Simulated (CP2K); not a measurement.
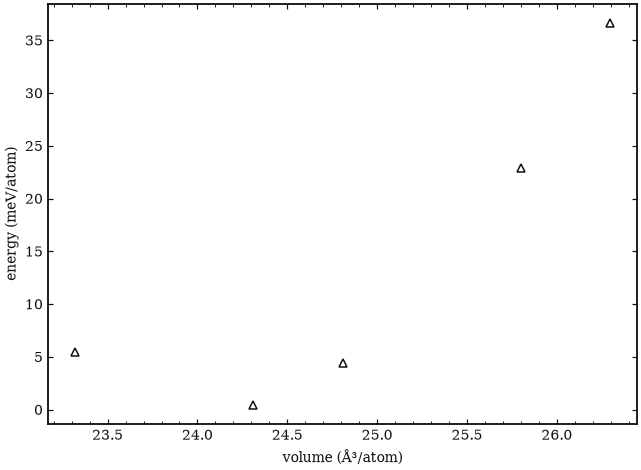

The plot gives the computed energy against volume for CdS, space group F-43m (No. 216).

Cell as given: a = 4.125 Å, b = 4.125 Å, c = 4.125 Å, α = 60.00°, β = 60.00°, γ = 60.00°; 2 atoms.

Calculation (CP2K 2026.2): DFT in Gaussian orbitals with a plane-wave density, no spin polarisation; energies at scaled volumes of the given cell, shape and fractions fixed, counted from the fit's minimum, third-order Birch-Murnaghan fit. Level: LDA.

k mesh 8×8×8; occupations Fermi–Dirac; smearing width 0.05 eV; potentials GTH PADE with UZH TZVP basis; density cutoff 6123 eV; program settings ngrids 5, basis sets Cd TZVP-MOLOPT-PBE-GTH-q12, basis sets S TZVP-MOLOPT-PBE-GTH-q6, cutoff ry 450 Ry, rel cutoff ry 60 Ry.

The points at volume 23.82 Å³/atom and 25.30 Å³/atom are left out of the plot. What values does the calculation give there?

| volume (Å³/atom) | energy (meV/atom) |
| --- | --- |
| 23.82 | 0.64 |
| 25.30 | 11.99 |

Run time: the LDA equation of state behind this (2 atoms in its input) took 2.1 min on one thread of Arm Neoverse V1. The host was shared with other jobs.
